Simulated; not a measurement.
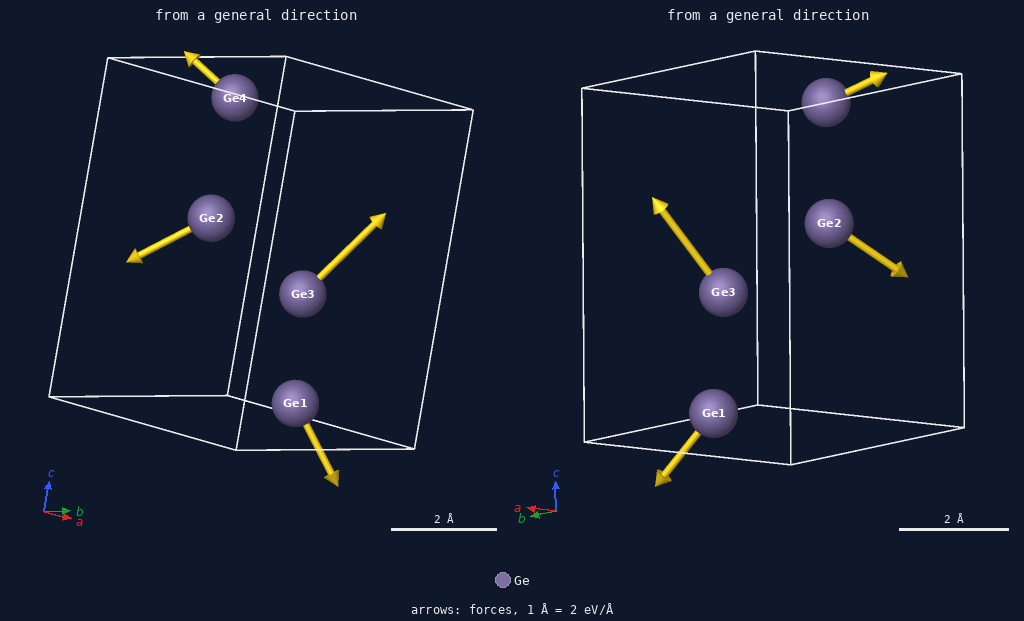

We look at a spheres-only model of the crystal from two general directions. The cell (the run's own, in a reduced setting) is drawn as a box. The arrows are the computed forces on the atoms.

System: Ge. The calculation: DFT PBE, scalar-relativistic, plane waves, PAW, with wavefunction cutoff 420 eV, k-points about 0.18 Å⁻¹ apart, Gaussian smearing of 0.1 eV, no spin polarisation.

Are the atoms in equilibrium?

Answer. No. The atoms still feel forces of up to about 3.7 eV/Å, far above a usual threshold of 0.01 to 0.03 eV/Å.

Which atom carries the strongest force?

Answer. Ge3, about 3.7 eV/Å.

The initial geometry was a structure listed in the Materials Project. The cell was then strained or its atoms displaced on purpose. It was run through an electronic-structure code as a DFT input.

Run time: the PBE single point behind this (4 atoms in its input) took 32 s (wall time) on one thread (processor not recorded). The program was a development build.
